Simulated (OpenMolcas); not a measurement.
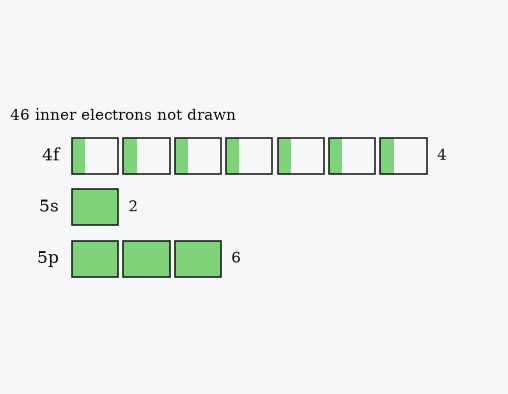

The outer shells of the leading configuration of the lowest level: a box for each of the 2l + 1 orbitals, shaded by the share of the shell that is filled, with the electron count at the right.

Multiconfigurational calculation for Pm³⁺ (part 1 of 2)

- system: Pm³⁺, among 8 point charges of −0.5 e at 2.29 Å, cube (Oh), whose field is part of the energies.
- method: state-averaged CASSCF, active space 4 electrons in the shell 4f, basis ANO-RCC-VDZP, DKH2 scalar Hamiltonian, spin-orbit coupling by RASSI with atomic mean-field integrals (OpenMolcas)

**The input**
```
&GATEWAY
Coord
1

Pm 0.0 0.0 0.0
Basis=ANO-RCC-VDZP
Group=XYZ
NoMove
AngMom=0.0 0.0 0.0
AMFI
XField
4 Angstrom 0
1.322132 1.322132 1.322132 -0.500000
1.322132 1.322132 -1.322132 -0.500000
1.322132 -1.322132 1.322132 -0.500000
1.322132 -1.322132 -1.322132 -0.500000
&SEWARD
&RASSCF
FileOrb=start.orb
Symmetry=1
Spin=5
nActEl=4 0 0
Inactive=15 12
Ras2=0 7
CIRoot=35 35 1
SDav=35
CIMx=300
Iter=120 100
PrWF=0.3
OrbListing=Nothing
MaxOrb=0
>>> COPY $Project.JobIph JOB001
&RASSCF
FileOrb=start.orb
Symmetry=1
Spin=3
nActEl=4 0 0
Inactive=15 12
Ras2=0 7
CIRoot=162 162 1
SDav=210
CIMx=300
Iter=120 100
PrWF=0.3
OrbListing=Nothing
MaxOrb=0
CIOnly
>>> COPY $Project.JobIph JOB002
&RASSCF
FileOrb=start.orb
Symmetry=1
Spin=1
nActEl=4 0 0
Inactive=15 12
Ras2=0 7
CIRoot=162 162 1
SDav=196
CIMx=300
Iter=120 100
PrWF=0.3
OrbListing=Nothing
MaxOrb=0
CIOnly
>>> COPY $Project.JobIph JOB003
&RASSI
NrOfJobIphs=3 33 106 31
1 2 3 4 5 6 7 8 9 10 11 12 13 14 15 16 17 18 19 20 21 22 23 24 25 26 27
28 29 30 31 32 33
1 2 3 4 5 6 7 8 9 10 11 12 13 14 15 16 17 18 19 20 21 22 23 24 25 26 27
28 29 30 31 32 33 34 35 36 37 38 39 40 41 42 43 44 45 46 47 48 49 50 51
52 53 54 55 56 57 58 59 60 61 62 63 64 65 66 67 68 69 70 71 72 73 74 75
76 77 78 79 80 81 82 83 84 85 86 87 88 89 90 91 92 93 94 95 96 97 98 99
100 101 102 103 104 105 106
1 2 3 4 5 6 7 8 9 10 11 12 13 14 15 16 17 18 19 20 21 22 23 24 25 26 27
28 29 30 31
IphNames
JOB001
JOB002
JOB003
EJob
SpinOrbit
DIPRint=1.0
SOCoupling=1000.0
Subsets=2
Property=9
'ANGMOM' 1 'ANGMOM' 2 'ANGMOM' 3 'MLTPL  1' 1 'MLTPL  1' 2 'MLTPL  1' 3
'AMFI' 1 'AMFI' 2 'AMFI' 3
SOProperty=3
'ANGMOM' 1 'ANGMOM' 2 'ANGMOM' 3
```

The file start.orb holds starting orbitals from an earlier step. A driver script formed the levels outside the program, from RASSI's spin-orbit matrix and the active-space energies, averaged over the components of each term or state.

Launched with:
```bash
OMP_NUM_THREADS=1 MOLCAS_MEM=2252 MOLCAS_PROJECT=a pymolcas a.inp > a.log  # once for each step of the input, in one work folder
```

**The program's output (extracts)**
```
--- SEWARD ---
Basis set label: PM.ANO-RCC...7S6P4D2F1G.

      Electronic valence basis set:
      ------------------
      Associated Effective Charge  61.000000 au
      Associated Actual Charge     61.000000 au
      Nuclear Model: Point charge

      Shell  nPrim  nBasis  Cartesian Spherical Contaminant
         s      25       7        X
         p      22       6        X
         d      15       4                 X
         f      11       2                 X
         g       4       1                 X
                  Relativistic Douglas-Kroll-Hess integrals:
                    - DKH order of Hamiltonian: 2
                    - DKH order of Properties : 0
                  Atomic mean-field integrals
--- RASSCF ---
Wave function specifications:
      -----------------------------

      Number of closed shell electrons          54
      Number of electrons in active shells       4
      Max number of holes in RAS1 space          0
      Max nr of electrons in RAS3 space          0
      Number of inactive orbitals               27
      Number of active orbitals                  7
      Number of secondary orbitals              34
      Spin quantum number                      2.0
      State symmetry                             1
Orbital specifications:
      -----------------------

      Symmetry species                           1   2
                                                ag  au
      Frozen orbitals                            0   0
      Inactive orbitals                         15  12
      Active orbitals                            0   7
      RAS1 orbitals                              0   0
      RAS2 orbitals                              0   7
      RAS3 orbitals                              0   0
      Secondary orbitals                        21  13
      Deleted orbitals                           0   0
      Number of basis functions                 36  32
      Number of CSFs                            35
      Number of root(s) required                35
      Iter CI   SX   CI       RASSCF       Energy    max ROT     max BLB   max BLB  Level Ln srch  Step   QN
          iter iter root      energy       change     param      element    value   shift minimum  type update
 Nr of preliminary CI iterations:   1
      Total energies have been shifted. Add               -10000.00 au
        1   1    7    0   -13.45762348    0.00E+00   1.06E-01*  10  23 2 -2.85E-01*  0.03   0.00    SX    NO
        2   1    7    0   -13.56923165   -1.12E-01* -6.36E-02   14  22 1 -1.30E-01*  0.44   0.00    SX    NO
        3   1    7    0   -13.59565001   -2.64E-02* -2.68E-02   11  19 1  5.67E-02*  0.25   0.00    SX    NO
        4   1    7    0   -13.59989763   -4.25E-03* -1.52E-02   14  22 1 -2.89E-02*  0.34   0.00    SX    NO
        5   1    7    0   -13.60117908   -1.28E-03* -4.84E-03   11  19 1  1.50E-02*  0.30   0.67    QN   YES
        6   1    5    0   -13.60161001   -4.31E-04*  1.52E-04   10  20 2  3.57E-04*  0.31   1.01    QN   YES
        7   1    5    0   -13.60161027   -2.65E-07*  8.66E-05   10  20 2  9.15E-05   0.31   1.11    QN   YES
        8   1    5    0   -13.60161029   -1.94E-08*  3.24E-05   14  22 1 -2.77E-05   0.31   0.86    QN   YES
        9   1    4    0   -13.60161029   -2.26E-09   2.15E-06   12  20 1 -5.01E-06   0.31   1.01    QN   YES
      Convergence after  9 iterations
       10   1    4    0   -13.60161029   -2.55E-11   2.15E-06   12  16 2 -1.90E-06   0.31   1.01    QN   YES
      Natural orbitals and occupation numbers for root  1
      sym 2:   0.838918   0.269431   0.722664   0.765035   0.263626   0.638894   0.501432
      Natural orbitals and occupation numbers for root  2
      sym 2:   0.360649   0.269431   0.564814   0.454786   0.920528   0.628331   0.801460
      Natural orbitals and occupation numbers for root  3
      sym 2:   0.939463   0.713159   0.892120   0.325699   0.292812   0.153577   0.683170
::    RASSCF root number  1 Total energy: -10013.67112012
::    RASSCF root number  2 Total energy: -10013.67112012
::    RASSCF root number  3 Total energy: -10013.67110455
::    RASSCF root number  4 Total energy: -10013.67110455
::    RASSCF root number  5 Total energy: -10013.67110455
::    RASSCF root number  6 Total energy: -10013.67067814
::    RASSCF root number  7 Total energy: -10013.67064302
::    RASSCF root number  8 Total energy: -10013.67064302
::    RASSCF root number  9 Total energy: -10013.67064302
::    RASSCF root number 10 Total energy: -10013.67058077
::    RASSCF root number 11 Total energy: -10013.67058077
::    RASSCF root number 12 Total energy: -10013.67058077
::    RASSCF root number 13 Total energy: -10013.67050316
::    RASSCF root number 14 Total energy: -10013.60180911
::    RASSCF root number 15 Total energy: -10013.60180911
::    RASSCF root number 16 Total energy: -10013.60180911
::    RASSCF root number 17 Total energy: -10013.60162121
::    RASSCF root number 18 Total energy: -10013.60159235
::    RASSCF root number 19 Total energy: -10013.60159235
::    RASSCF root number 20 Total energy: -10013.60159235
::    RASSCF root number 21 Total energy: -10013.60106657
::    RASSCF root number 22 Total energy: -10013.56259685
::    RASSCF root number 23 Total energy: -10013.56259685
::    RASSCF root number 24 Total energy: -10013.56259685
::    RASSCF root number 25 Total energy: -10013.56188434
::    RASSCF root number 26 Total energy: -10013.56188434
::    RASSCF root number 27 Total energy: -10013.56180114
::    RASSCF root number 28 Total energy: -10013.56180114
::    RASSCF root number 29 Total energy: -10013.56180114
::    RASSCF root number 30 Total energy: -10013.56167752
--- RASSCF ---
Wave function specifications:
      -----------------------------

      Number of closed shell electrons          54
      Number of electrons in active shells       4
      Max number of holes in RAS1 space          0
      Max nr of electrons in RAS3 space          0
      Number of inactive orbitals               27
      Number of active orbitals                  7
      Number of secondary orbitals              34
      Spin quantum number                      1.0
      State symmetry                             1
Orbital specifications:
      -----------------------

      Symmetry species                           1   2
                                                ag  au
      Frozen orbitals                            0   0
      Inactive orbitals                         15  12
      Active orbitals                            0   7
      RAS1 orbitals                              0   0
      RAS2 orbitals                              0   7
      RAS3 orbitals                              0   0
      Secondary orbitals                        21  13
      Deleted orbitals                           0   0
      Number of basis functions                 36  32
      Number of CSFs                           210
      Number of root(s) required               162
      Iter CI   SX   CI       RASSCF       Energy    max ROT     max BLB   max BLB  Level Ln srch  Step   QN
          iter iter root      energy       change     param      element    value   shift minimum  type update
 Nr of preliminary CI iterations:   1
        1   1    0    0-10013.50742958    0.00E+00   0.00E+00   16  29 2 -7.90E-03*  0.00   0.00    SX    NO
      Natural orbitals and occupation numbers for root  1
      sym 2:   0.562857   0.559718   0.561826   0.569517   0.597121   0.563173   0.585788
      Natural orbitals and occupation numbers for root  2
      sym 2:   0.597645   0.560695   0.558000   0.589047   0.570615   0.560937   0.563061
      Natural orbitals and occupation numbers for root  3
      sym 2:   0.596778   0.556886   0.560912   0.591710   0.569556   0.561806   0.562351
::    RASSCF root number  1 Total energy: -10013.58829185
::    RASSCF root number  2 Total energy: -10013.58829185
::    RASSCF root number  3 Total energy: -10013.58829185
::    RASSCF root number  4 Total energy: -10013.58827386
::    RASSCF root number  5 Total energy: -10013.58827386
::    RASSCF root number  6 Total energy: -10013.58826031
::    RASSCF root number  7 Total energy: -10013.58826031
::    RASSCF root number  8 Total energy: -10013.58826031
::    RASSCF root number  9 Total energy: -10013.58823450
::    RASSCF root number 10 Total energy: -10013.58817187
::    RASSCF root number 11 Total energy: -10013.58817187
::    RASSCF root number 12 Total energy: -10013.58817187
::    RASSCF root number 13 Total energy: -10013.58816546
::    RASSCF root number 14 Total energy: -10013.58816546
::    RASSCF root number 15 Total energy: -10013.58816546
::    RASSCF root number 16 Total energy: -10013.56560722
::    RASSCF root number 17 Total energy: -10013.56560722
::    RASSCF root number 18 Total energy: -10013.56560722
::    RASSCF root number 19 Total energy: -10013.56535562
::    RASSCF root number 20 Total energy: -10013.56535562
::    RASSCF root number 21 Total energy: -10013.56535562
::    RASSCF root number 22 Total energy: -10013.56497835
::    RASSCF root number 23 Total energy: -10013.56497835
::    RASSCF root number 24 Total energy: -10013.56486719
::    RASSCF root number 25 Total energy: -10013.56486719
::    RASSCF root number 26 Total energy: -10013.56486719
::    RASSCF root number 27 Total energy: -10013.55689629
::    RASSCF root number 28 Total energy: -10013.55667538
::    RASSCF root number 29 Total energy: -10013.55667538
::    RASSCF root number 30 Total energy: -10013.55667538
--- RASSCF ---
Wave function specifications:
      -----------------------------

      Number of closed shell electrons          54
      Number of electrons in active shells       4
      Max number of holes in RAS1 space          0
      Max nr of electrons in RAS3 space          0
      Number of inactive orbitals               27
      Number of active orbitals                  7
      Number of secondary orbitals              34
      Spin quantum number                      0.0
      State symmetry                             1
Orbital specifications:
      -----------------------

      Symmetry species                           1   2
                                                ag  au
      Frozen orbitals                            0   0
      Inactive orbitals                         15  12
      Active orbitals                            0   7
      RAS1 orbitals                              0   0
      RAS2 orbitals                              0   7
      RAS3 orbitals                              0   0
      Secondary orbitals                        21  13
      Deleted orbitals                           0   0
      Number of basis functions                 36  32
      Number of CSFs                           196
      Number of root(s) required               162
      Iter CI   SX   CI       RASSCF       Energy    max ROT     max BLB   max BLB  Level Ln srch  Step   QN
          iter iter root      energy       change     param      element    value   shift minimum  type update
 Nr of preliminary CI iterations:   1
        1   1    0    0-10013.43761044    0.00E+00   0.00E+00   16  29 2 -1.35E-02*  0.00   0.00    SX    NO
      Natural orbitals and occupation numbers for root  1
      sym 2:   0.603550   0.803828   0.848382   0.494710   0.254635   0.289424   0.705471
      Natural orbitals and occupation numbers for root  2
      sym 2:   0.298385   0.767983   0.723400   0.407196   0.647324   0.289424   0.866288
      Natural orbitals and occupation numbers for root  3
      sym 2:   0.578956   0.828143   0.827966   0.582275   0.203493   0.293878   0.685289
::    RASSCF root number  1 Total energy: -10013.53792611
::    RASSCF root number  2 Total energy: -10013.53792611
::    RASSCF root number  3 Total energy: -10013.53791717
::    RASSCF root number  4 Total energy: -10013.53791717
::    RASSCF root number  5 Total energy: -10013.53791717
::    RASSCF root number  6 Total energy: -10013.53777082
::    RASSCF root number  7 Total energy: -10013.53777082
::    RASSCF root number  8 Total energy: -10013.53777082
::    RASSCF root number  9 Total energy: -10013.53775784
::    RASSCF root number 10 Total energy: -10013.53770549
::    RASSCF root number 11 Total energy: -10013.53770549
::    RASSCF root number 12 Total energy: -10013.53770549
::    RASSCF root number 13 Total energy: -10013.53766151
::    RASSCF root number 14 Total energy: -10013.53766151
::    RASSCF root number 15 Total energy: -10013.53757348
::    RASSCF root number 16 Total energy: -10013.53757348
::    RASSCF root number 17 Total energy: -10013.53757348
::    RASSCF root number 18 Total energy: -10013.52276184
::    RASSCF root number 19 Total energy: -10013.52276184
::    RASSCF root number 20 Total energy: -10013.52276184
::    RASSCF root number 21 Total energy: -10013.52264268
::    RASSCF root number 22 Total energy: -10013.52264268
::    RASSCF root number 23 Total energy: -10013.51173080
::    RASSCF root number 24 Total energy: -10013.51147108
::    RASSCF root number 25 Total energy: -10013.51147108
::    RASSCF root number 26 Total energy: -10013.51147108
::    RASSCF root number 27 Total energy: -10013.51128625
::    RASSCF root number 28 Total energy: -10013.51128625
::    RASSCF root number 29 Total energy: -10013.51044458
::    RASSCF root number 30 Total energy: -10013.51044458
```

(Continued in part 2.) Outcome of the run: converged.

Run time: the OpenMolcas run behind this needed 56 s of wall time on one thread of Arm Neoverse V2. The host was shared with other jobs.
